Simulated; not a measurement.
# SiN+ (singlet): RKS PBE0, RPA-PBE over a scan of the distance Si1–N2, cc-pVDZ

How well do these functionals follow the top wave-function level for SiN+ (singlet) over a scan of the distance Si1–N2?

Method: cc-pVDZ, all electrons in the functionals, frozen cores in the correlation of double hybrids and RPA; program: unnamed code, Gaussian basis.

To be run: RKS PBE0, RPA-PBE, at 1.271 Å; 1.375 Å; 1.558 Å; 1.689 Å; 1.926 Å; 2.126 Å; 2.508 Å; 2.853 Å; 3.342 Å; 4.194 Å; 5.269 Å.

24 further runs of the same task are left out: 2 for a known fault of the program, 18 that didn't finish, 4 set aside as unsound or not needed.

## (1) What is computed

The geometry derives from a PBE0/def2-TZVP stationary point (not a proven minimum). One bond is set to the value named and the two fragments are kept rigid.

2 atoms, charge 1, spin multiplicity 1.

Atoms are counted from 1 here; the program's logs count them from 0.

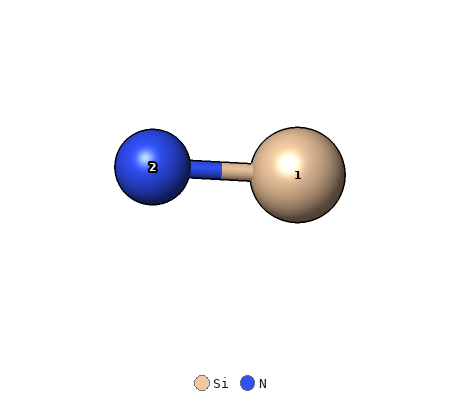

The structure; silicon light orange, nitrogen blue; atoms are numbered from 1 in the order of the file.

No dispersion term is added.

The geometry shown and the zero of energy belong to the point 1.558 Å. The yardstick, UCCSD(T), and other wave-function levels (R restricted, U unrestricted, valence and pair active spaces) come from earlier runs.

## (2) RKS PBE0, 1.271 Å

in.yaml

```yaml
crystal:
  periodic: [false, false, false]
  atoms:
    - {symbol: Si, position_ang: [0.000000, 0.000000, 0.000000]}
    - {symbol: N, position_ang: [0.000000, 0.000000, 1.271000]}
basis:
  gaussian: {orbitals: cc-pVDZ}
total_charge: 1
hamiltonian: {xc: {name: PBE0}}
```

Started as:

```sh
$ dft run in.yaml --threads 1 --pin off --events-out ev --progress --plain --max-ram 2393MiB
```

What it wrote:

```text
Functional definition: PBE0
  name "PBE0"
  cite "Adamo & Barone, J. Chem. Phys. 110, 6158 (1999) doi:10.1063/1.478522"
  cite "Perdew, Burke & Ernzerhof, Phys. Rev. Lett. 77, 3865 (1996) doi:10.1103/PhysRevLett.77.3865"
  parent pbe
  parameter a = 0.25
  parameter kappa = 0.804
  parameter beta = 0.06672455060314922
  exchange = (1 - a)*pbe_x(kappa = kappa, mu = beta*pi^2/3) + a*exact_x
  correlation = pbe_c(beta = beta)
321 factors; integrals over basis functions are off by at most 9.7e-4 eV
mean field evaluation 1: about -9304.4647 eV, gradient 1.2e2 eV
mean field evaluation 2: about -9174.7757 eV, gradient 1.8e2 eV
mean field evaluation 4: about -9338.1098 eV, gradient 4.3e1 eV
mean field evaluation 8: about -9343.1007 eV, gradient 3.3e-1 eV
mean field evaluation 16: about -9343.1022 eV, gradient 1.2e-5 eV
mean field -9343.10220400 eV, -343.3526730148 hartree, gradient 1.2e-5 eV, S^2 0.000000; 0 other end points of the search recorded, 0 dependent functions left out
reference -9343.10222187 eV, -343.3526736714 hartree; 10, 10 occupied and 22, 22 virtual orbitals, 321 factors
Total energy: -9343.10222187 eV, -343.3526736714 hartree
```

Wall time 0.39 s (1 thread of Arm Neoverse V1, shared host).

## (3) RKS PBE0, 1.375 Å

in.yaml

```yaml
crystal:
  periodic: [false, false, false]
  atoms:
    - {symbol: Si, position_ang: [0.000000, 0.000000, 0.000000]}
    - {symbol: N, position_ang: [0.000000, 0.000000, 1.375000]}
basis:
  gaussian: {orbitals: cc-pVDZ}
total_charge: 1
hamiltonian: {xc: {name: PBE0}}
```

Same command.

What it wrote:

```text
Functional definition: PBE0
  name "PBE0"
  cite "Adamo & Barone, J. Chem. Phys. 110, 6158 (1999) doi:10.1063/1.478522"
  cite "Perdew, Burke & Ernzerhof, Phys. Rev. Lett. 77, 3865 (1996) doi:10.1103/PhysRevLett.77.3865"
  parent pbe
  parameter a = 0.25
  parameter kappa = 0.804
  parameter beta = 0.06672455060314922
  exchange = (1 - a)*pbe_x(kappa = kappa, mu = beta*pi^2/3) + a*exact_x
  correlation = pbe_c(beta = beta)
321 factors; integrals over basis functions are off by at most 8.7e-4 eV
mean field evaluation 1: about -9307.0309 eV, gradient 1.2e2 eV
mean field evaluation 2: about -9170.6921 eV, gradient 1.7e2 eV
mean field evaluation 4: about -9341.3967 eV, gradient 3.9e1 eV
mean field evaluation 8: about -9345.5882 eV, gradient 2.3e-1 eV
mean field evaluation 16: about -9345.5875 eV, gradient 4.7e-5 eV
mean field -9345.58745064 eV, -343.4440041443 hartree, gradient 4.7e-5 eV, S^2 0.000000; 0 other end points of the search recorded, 0 dependent functions left out
reference -9345.58746858 eV, -343.4440048037 hartree; 10, 10 occupied and 22, 22 virtual orbitals, 321 factors
Total energy: -9345.58746858 eV, -343.4440048037 hartree
```

Run time: 0.39 s. Hardware: 1 thread of Arm Neoverse V1, shared host.

## (4) RKS PBE0, 1.558 Å

in.yaml

```yaml
crystal:
  periodic: [false, false, false]
  atoms:
    - {symbol: Si, position_ang: [0.000000, 0.000000, 0.000000]}
    - {symbol: N, position_ang: [0.000000, 0.000000, 1.557600]}
basis:
  gaussian: {orbitals: cc-pVDZ}
total_charge: 1
hamiltonian: {xc: {name: PBE0}}
```

Same command.

What it wrote:

```text
Functional definition: PBE0
  name "PBE0"
  cite "Adamo & Barone, J. Chem. Phys. 110, 6158 (1999) doi:10.1063/1.478522"
  cite "Perdew, Burke & Ernzerhof, Phys. Rev. Lett. 77, 3865 (1996) doi:10.1103/PhysRevLett.77.3865"
  parent pbe
  parameter a = 0.25
  parameter kappa = 0.804
  parameter beta = 0.06672455060314922
  exchange = (1 - a)*pbe_x(kappa = kappa, mu = beta*pi^2/3) + a*exact_x
  correlation = pbe_c(beta = beta)
321 factors; integrals over basis functions are off by at most 7.5e-4 eV
mean field evaluation 1: about -9307.1952 eV, gradient 1.2e2 eV
mean field evaluation 2: about -9155.9587 eV, gradient 1.7e2 eV
mean field evaluation 4: about -9344.6513 eV, gradient 2.9e1 eV
mean field evaluation 8: about -9346.9565 eV, gradient 4.6e-1 eV
mean field evaluation 16: about -9346.9563 eV, gradient 1.0e-5 eV
mean field -9346.95629137 eV, -343.4943081134 hartree, gradient 1.0e-5 eV, S^2 0.000000; 1 other end points of the search recorded, 0 dependent functions left out
reference -9346.95630933 eV, -343.4943087735 hartree; 10, 10 occupied and 22, 22 virtual orbitals, 321 factors
Total energy: -9346.95630933 eV, -343.4943087735 hartree
```

It took 0.42 s on 1 thread of Arm Neoverse V1, shared host.

## (5) RKS PBE0, 1.689 Å

in.yaml

```yaml
crystal:
  periodic: [false, false, false]
  atoms:
    - {symbol: Si, position_ang: [0.000000, 0.000000, 0.000000]}
    - {symbol: N, position_ang: [0.000000, 0.000000, 1.689000]}
basis:
  gaussian: {orbitals: cc-pVDZ}
total_charge: 1
hamiltonian: {xc: {name: PBE0}}
```

Launched as before.

What it wrote, cut to the lines that bear on the results:

```text
Functional definition: PBE0
  name "PBE0"
  cite "Adamo & Barone, J. Chem. Phys. 110, 6158 (1999) doi:10.1063/1.478522"
  cite "Perdew, Burke & Ernzerhof, Phys. Rev. Lett. 77, 3865 (1996) doi:10.1103/PhysRevLett.77.3865"
  parent pbe
[...]
321 factors; integrals over basis functions are off by at most 6.3e-4 eV
[...]
mean field -9346.94440948 eV, -343.4938714621 hartree, gradient 2.1e-5 eV, S^2 0.000000; 5 other end points of the search recorded, 0 dependent functions left out
reference -9346.94442647 eV, -343.4938720862 hartree; 10, 10 occupied and 22, 22 virtual orbitals, 321 factors
Total energy: -9346.94442647 eV, -343.4938720862 hartree
```

It took 1 s on 1 thread of Arm Neoverse V1, shared host.

From 1.558 Å: +0.3 kcal/mol.

## (6) RKS PBE0, 1.926 Å

in.yaml

```yaml
crystal:
  periodic: [false, false, false]
  atoms:
    - {symbol: Si, position_ang: [0.000000, 0.000000, 0.000000]}
    - {symbol: N, position_ang: [0.000000, 0.000000, 1.926000]}
basis:
  gaussian: {orbitals: cc-pVDZ}
total_charge: 1
hamiltonian: {xc: {name: PBE0}}
```

Launched as before.

What it wrote, cut to the lines that bear on the results:

```text
Functional definition: PBE0
  name "PBE0"
  cite "Adamo & Barone, J. Chem. Phys. 110, 6158 (1999) doi:10.1063/1.478522"
  cite "Perdew, Burke & Ernzerhof, Phys. Rev. Lett. 77, 3865 (1996) doi:10.1103/PhysRevLett.77.3865"
  parent pbe
[...]
321 factors; integrals over basis functions are off by at most 7.9e-4 eV
[...]
mean field -9346.90999500 eV, -343.4926067532 hartree, gradient 1.1e-5 eV, S^2 0.000000; 5 other end points of the search recorded, 0 dependent functions left out
reference -9346.91001107 eV, -343.4926073436 hartree; 10, 10 occupied and 22, 22 virtual orbitals, 321 factors
Total energy: -9346.91001107 eV, -343.4926073436 hartree
```

Wall time 1.1 s (1 thread of Arm Neoverse V1, shared host).

From 1.558 Å: +1.1 kcal/mol.

## (7) RKS PBE0, 2.126 Å

in.yaml

```yaml
crystal:
  periodic: [false, false, false]
  atoms:
    - {symbol: Si, position_ang: [0.000000, 0.000000, 0.000000]}
    - {symbol: N, position_ang: [0.000000, 0.000000, 2.126000]}
basis:
  gaussian: {orbitals: cc-pVDZ}
total_charge: 1
hamiltonian: {xc: {name: PBE0}}
```

Launched as before.

What it wrote, cut to the lines that bear on the results:

```text
Functional definition: PBE0
  name "PBE0"
  cite "Adamo & Barone, J. Chem. Phys. 110, 6158 (1999) doi:10.1063/1.478522"
  cite "Perdew, Burke & Ernzerhof, Phys. Rev. Lett. 77, 3865 (1996) doi:10.1103/PhysRevLett.77.3865"
  parent pbe
[...]
321 factors; integrals over basis functions are off by at most 8.1e-4 eV
[...]
mean field -9346.36515290 eV, -343.4725841754 hartree, gradient 1.5e-5 eV, S^2 0.000000; 3 other end points of the search recorded, 0 dependent functions left out
reference -9346.36516868 eV, -343.4725847551 hartree; 10, 10 occupied and 22, 22 virtual orbitals, 321 factors
Total energy: -9346.36516868 eV, -343.4725847551 hartree
```

Run time: 1.3 s. Hardware: 1 thread of Arm Neoverse V1, shared host.

From 1.558 Å: +13.6 kcal/mol.

## (8) RKS PBE0, 2.508 Å

in.yaml

```yaml
crystal:
  periodic: [false, false, false]
  atoms:
    - {symbol: Si, position_ang: [0.000000, 0.000000, 0.000000]}
    - {symbol: N, position_ang: [0.000000, 0.000000, 2.508000]}
basis:
  gaussian: {orbitals: cc-pVDZ}
total_charge: 1
hamiltonian: {xc: {name: PBE0}}
```

Same command.

What it wrote, cut to the lines that bear on the results:

```text
Functional definition: PBE0
  name "PBE0"
  cite "Adamo & Barone, J. Chem. Phys. 110, 6158 (1999) doi:10.1063/1.478522"
  cite "Perdew, Burke & Ernzerhof, Phys. Rev. Lett. 77, 3865 (1996) doi:10.1103/PhysRevLett.77.3865"
  parent pbe
[...]
321 factors; integrals over basis functions are off by at most 6.3e-4 eV
[...]
mean field -9344.94225911 eV, -343.4202937928 hartree, gradient 1.3e-5 eV, S^2 0.000000; 3 other end points of the search recorded, 0 dependent functions left out
reference -9344.94227504 eV, -343.4202943784 hartree; 10, 10 occupied and 22, 22 virtual orbitals, 321 factors
Total energy: -9344.94227504 eV, -343.4202943784 hartree
```

Wall time 1.3 s (1 thread of Arm Neoverse V1, shared host).

From 1.558 Å: +46.4 kcal/mol.

## (9) RKS PBE0, 2.853 Å

in.yaml

```yaml
crystal:
  periodic: [false, false, false]
  atoms:
    - {symbol: Si, position_ang: [0.000000, 0.000000, 0.000000]}
    - {symbol: N, position_ang: [0.000000, 0.000000, 2.853000]}
basis:
  gaussian: {orbitals: cc-pVDZ}
total_charge: 1
hamiltonian: {xc: {name: PBE0}}
```

Same command.

What it wrote, cut to the lines that bear on the results:

```text
Functional definition: PBE0
  name "PBE0"
  cite "Adamo & Barone, J. Chem. Phys. 110, 6158 (1999) doi:10.1063/1.478522"
  cite "Perdew, Burke & Ernzerhof, Phys. Rev. Lett. 77, 3865 (1996) doi:10.1103/PhysRevLett.77.3865"
  parent pbe
[...]
321 factors; integrals over basis functions are off by at most 7.1e-4 eV
[...]
mean field -9343.77520067 eV, -343.3774051864 hartree, gradient 9.5e-6 eV, S^2 0.000000; 3 other end points of the search recorded, 0 dependent functions left out
reference -9343.77521696 eV, -343.3774057848 hartree; 10, 10 occupied and 22, 22 virtual orbitals, 321 factors
Total energy: -9343.77521696 eV, -343.3774057848 hartree
```

Wall time 1.2 s (1 thread of Arm Neoverse V1, shared host).

From 1.558 Å: +73.4 kcal/mol.

## (10) RKS PBE0, 3.342 Å

in.yaml

```yaml
crystal:
  periodic: [false, false, false]
  atoms:
    - {symbol: Si, position_ang: [0.000000, 0.000000, 0.000000]}
    - {symbol: N, position_ang: [0.000000, 0.000000, 3.342000]}
basis:
  gaussian: {orbitals: cc-pVDZ}
total_charge: 1
hamiltonian: {xc: {name: PBE0}}
```

The command is unchanged.

What it wrote, cut to the lines that bear on the results:

```text
Functional definition: PBE0
  name "PBE0"
  cite "Adamo & Barone, J. Chem. Phys. 110, 6158 (1999) doi:10.1063/1.478522"
  cite "Perdew, Burke & Ernzerhof, Phys. Rev. Lett. 77, 3865 (1996) doi:10.1103/PhysRevLett.77.3865"
  parent pbe
[...]
321 factors; integrals over basis functions are off by at most 6.8e-4 eV
[...]
mean field -9342.59412166 eV, -343.3340013332 hartree, gradient 2.8e-5 eV, S^2 0.000000; 8 other end points of the search recorded, 0 dependent functions left out
reference -9342.59413966 eV, -343.3340019946 hartree; 10, 10 occupied and 22, 22 virtual orbitals, 321 factors
Total energy: -9342.59413966 eV, -343.3340019946 hartree
```

It took 1.8 s on 1 thread of Arm Neoverse V1, shared host.

From 1.558 Å: +100.6 kcal/mol.

## (11) RKS PBE0, 4.194 Å

in.yaml

```yaml
crystal:
  periodic: [false, false, false]
  atoms:
    - {symbol: Si, position_ang: [0.000000, 0.000000, 0.000000]}
    - {symbol: N, position_ang: [0.000000, 0.000000, 4.194000]}
basis:
  gaussian: {orbitals: cc-pVDZ}
total_charge: 1
hamiltonian: {xc: {name: PBE0}}
```

Same command.

What it wrote, cut to the lines that bear on the results:

```text
Functional definition: PBE0
  name "PBE0"
  cite "Adamo & Barone, J. Chem. Phys. 110, 6158 (1999) doi:10.1063/1.478522"
  cite "Perdew, Burke & Ernzerhof, Phys. Rev. Lett. 77, 3865 (1996) doi:10.1103/PhysRevLett.77.3865"
  parent pbe
[...]
322 factors; integrals over basis functions are off by at most 2.5e-4 eV
[...]
mean field -9341.59625669 eV, -343.2973304720 hartree, gradient 1.2e-5 eV, S^2 0.000000; 3 other end points of the search recorded, 0 dependent functions left out
reference -9341.59627509 eV, -343.2973311480 hartree; 10, 10 occupied and 22, 22 virtual orbitals, 322 factors
Total energy: -9341.59627509 eV, -343.2973311480 hartree
```

Wall time 0.66 s (1 thread of Arm Neoverse V1, shared host).

From 1.558 Å: +123.6 kcal/mol.

## (12) RKS PBE0, 5.269 Å

in.yaml

```yaml
crystal:
  periodic: [false, false, false]
  atoms:
    - {symbol: Si, position_ang: [0.000000, 0.000000, 0.000000]}
    - {symbol: N, position_ang: [0.000000, 0.000000, 5.269000]}
basis:
  gaussian: {orbitals: cc-pVDZ}
total_charge: 1
hamiltonian: {xc: {name: PBE0}}
```

Launched as before.

What it wrote, cut to the lines that bear on the results:

```text
Functional definition: PBE0
  name "PBE0"
  cite "Adamo & Barone, J. Chem. Phys. 110, 6158 (1999) doi:10.1063/1.478522"
  cite "Perdew, Burke & Ernzerhof, Phys. Rev. Lett. 77, 3865 (1996) doi:10.1103/PhysRevLett.77.3865"
  parent pbe
[...]
321 factors; integrals over basis functions are off by at most 1.5e-4 eV
[...]
mean field -9341.19038207 eV, -343.2824148547 hartree, gradient 2.0e-6 eV, S^2 0.000000; 6 other end points of the search recorded, 0 dependent functions left out
reference -9341.19040160 eV, -343.2824155727 hartree; 10, 10 occupied and 22, 22 virtual orbitals, 321 factors
Total energy: -9341.19040160 eV, -343.2824155727 hartree
```

Run time: 2.1 s. Hardware: 1 thread of Arm Neoverse V1, shared host.

From 1.558 Å: +133.0 kcal/mol.

## (13) RPA-PBE, 1.271 Å

in.yaml

```yaml
crystal:
  periodic: [false, false, false]
  atoms:
    - {symbol: Si, position_ang: [0.000000, 0.000000, 0.000000]}
    - {symbol: N, position_ang: [0.000000, 0.000000, 1.271000]}
basis:
  gaussian: {orbitals: cc-pVDZ}
total_charge: 1
magnetization: {spin_polarized: true, initial_magnetization: 0}
hamiltonian: {xc: {name: PBE}}
correlation: {method: rpa, electrons: outside_noble_gas}
```

Same command.

What it wrote, cut to the lines that bear on the results:

```text
Functional definition: PBE
  name "PBE"
  cite "Perdew, Burke & Ernzerhof, Phys. Rev. Lett. 77, 3865 (1996) doi:10.1103/PhysRevLett.77.3865"
  parent pbe
[...]
321 factors; integrals over basis functions are off by at most 9.7e-4 eV
[...]
mean field -9342.90600706 eV, -343.3454629104 hartree, gradient 4.6e-6 eV, S^2 0.298931; 10 other end points of the search recorded, 0 dependent functions left out
6 core orbitals not correlated: weight in the atoms' cores, before any rotation towards them, 0.999 or more for the frozen orbitals, at most 0.000 for the correlated occupied ones
reference -9325.14351846 eV, -342.6927034939 hartree; 4, 4 occupied and 22, 22 virtual orbitals, 321 factors
Total energy: -9334.96310973 eV, -343.0535668175 hartree
```

It took 4 s on 1 thread of Arm Neoverse V1, shared host.

From the report: ⟨S²⟩ of the determinant 0.299 (pure singlet: 0.00).

## (14) RPA-PBE, 1.375 Å

in.yaml: that of step 13 with these lines changed.

```diff
@@ -4,3 +4,3 @@
     - {symbol: Si, position_ang: [0.000000, 0.000000, 0.000000]}
-    - {symbol: N, position_ang: [0.000000, 0.000000, 1.271000]}
+    - {symbol: N, position_ang: [0.000000, 0.000000, 1.375000]}
 basis:
```

Launched as before.

What it wrote, cut to the lines that bear on the results:

```text
Functional definition: PBE
  name "PBE"
  cite "Perdew, Burke & Ernzerhof, Phys. Rev. Lett. 77, 3865 (1996) doi:10.1103/PhysRevLett.77.3865"
  parent pbe
[...]
321 factors; integrals over basis functions are off by at most 8.7e-4 eV
[...]
mean field -9345.56847018 eV, -343.4433066252 hartree, gradient 9.8e-6 eV, S^2 0.560170; 15 other end points of the search recorded, 0 dependent functions left out
6 core orbitals not correlated: weight in the atoms' cores, before any rotation towards them, 1.000 or more for the frozen orbitals, at most 0.000 for the correlated occupied ones
reference -9327.58090751 eV, -342.7822758895 hartree; 4, 4 occupied and 22, 22 virtual orbitals, 321 factors
Total energy: -9337.72014459 eV, -343.1548859796 hartree
```

Wall time 4.6 s (1 thread of Arm Neoverse V1, shared host).

From the report: ⟨S²⟩ of the determinant 0.560 (pure singlet: 0.00). The determinant is far from a pure spin state, so its energy mixes those of several spin states (harmless only where they are near-degenerate, as at dissociation).

## (15) RPA-PBE, 1.558 Å

in.yaml: that of step 14 with these lines changed.

```diff
@@ -4,3 +4,3 @@
     - {symbol: Si, position_ang: [0.000000, 0.000000, 0.000000]}
-    - {symbol: N, position_ang: [0.000000, 0.000000, 1.375000]}
+    - {symbol: N, position_ang: [0.000000, 0.000000, 1.557600]}
 basis:
```

Same command.

What it wrote, cut to the lines that bear on the results:

```text
Functional definition: PBE
  name "PBE"
  cite "Perdew, Burke & Ernzerhof, Phys. Rev. Lett. 77, 3865 (1996) doi:10.1103/PhysRevLett.77.3865"
  parent pbe
[...]
321 factors; integrals over basis functions are off by at most 7.5e-4 eV
[...]
mean field -9347.50808771 eV, -343.5145862549 hartree, gradient 2.8e-8 eV, S^2 0.924389; 20 other end points of the search recorded, 0 dependent functions left out
6 core orbitals not correlated: weight in the atoms' cores, before any rotation towards them, 1.000 or more for the frozen orbitals, at most 0.000 for the correlated occupied ones
reference -9330.08646656 eV, -342.8743534864 hartree; 4, 4 occupied and 22, 22 virtual orbitals, 321 factors
Total energy: -9339.73901002 eV, -343.2290779156 hartree
```

Run time: 9 s. Hardware: 1 thread of Arm Neoverse V1, shared host.

From the report: ⟨S²⟩ of the determinant 0.924 (pure singlet: 0.00). The determinant is far from a pure spin state, so its energy mixes those of several spin states (harmless only where they are near-degenerate, as at dissociation).

## (16) RPA-PBE, 1.689 Å

in.yaml: that of step 15 with these lines changed.

```diff
@@ -4,3 +4,3 @@
     - {symbol: Si, position_ang: [0.000000, 0.000000, 0.000000]}
-    - {symbol: N, position_ang: [0.000000, 0.000000, 1.557600]}
+    - {symbol: N, position_ang: [0.000000, 0.000000, 1.689000]}
 basis:
```

The command is unchanged.

What it wrote, cut to the lines that bear on the results:

```text
Functional definition: PBE
  name "PBE"
  cite "Perdew, Burke & Ernzerhof, Phys. Rev. Lett. 77, 3865 (1996) doi:10.1103/PhysRevLett.77.3865"
  parent pbe
[...]
321 factors; integrals over basis functions are off by at most 6.3e-4 eV
[...]
mean field -9347.84138322 eV, -343.5268346388 hartree, gradient 1.0e-6 eV, S^2 1.009436; 20 other end points of the search recorded, 0 dependent functions left out
6 core orbitals not correlated: weight in the atoms' cores, before any rotation towards them, 1.000 or more for the frozen orbitals, at most 0.000 for the correlated occupied ones
reference -9330.73454431 eV, -342.8981699044 hartree; 4, 4 occupied and 22, 22 virtual orbitals, 321 factors
Total energy: -9340.14878980 eV, -343.2441370449 hartree
```

Run time: 11 s. Hardware: 1 thread of Arm Neoverse V1, shared host.

From the report: ⟨S²⟩ of the determinant 1.009 (pure singlet: 0.00). The determinant is far from a pure spin state, so its energy mixes those of several spin states (harmless only where they are near-degenerate, as at dissociation).

From 1.558 Å: -9.4 kcal/mol.

## (17) RPA-PBE, 1.926 Å

in.yaml: that of step 16 with these lines changed.

```diff
@@ -4,3 +4,3 @@
     - {symbol: Si, position_ang: [0.000000, 0.000000, 0.000000]}
-    - {symbol: N, position_ang: [0.000000, 0.000000, 1.689000]}
+    - {symbol: N, position_ang: [0.000000, 0.000000, 1.926000]}
 basis:
```

The command is unchanged.

What it wrote, cut to the lines that bear on the results:

```text
Functional definition: PBE
  name "PBE"
  cite "Perdew, Burke & Ernzerhof, Phys. Rev. Lett. 77, 3865 (1996) doi:10.1103/PhysRevLett.77.3865"
  parent pbe
[...]
321 factors; integrals over basis functions are off by at most 7.9e-4 eV
[...]
mean field -9347.72976800 eV, -343.5227328551 hartree, gradient 4.2e-7 eV, S^2 1.002501; 10 other end points of the search recorded, 0 dependent functions left out
6 core orbitals not correlated: weight in the atoms' cores, before any rotation towards them, 1.000 or more for the frozen orbitals, at most 0.000 for the correlated occupied ones
reference -9331.41742963 eV, -342.9232654770 hartree; 4, 4 occupied and 22, 22 virtual orbitals, 321 factors
Total energy: -9340.20739431 eV, -343.2462907211 hartree
```

It took 6 s on 1 thread of Arm Neoverse V1, shared host.

From the report: ⟨S²⟩ of the determinant 1.003 (pure singlet: 0.00). The determinant is far from a pure spin state, so its energy mixes those of several spin states (harmless only where they are near-degenerate, as at dissociation).

From 1.558 Å: -10.8 kcal/mol.

(Part 1 of 2 ends here.)
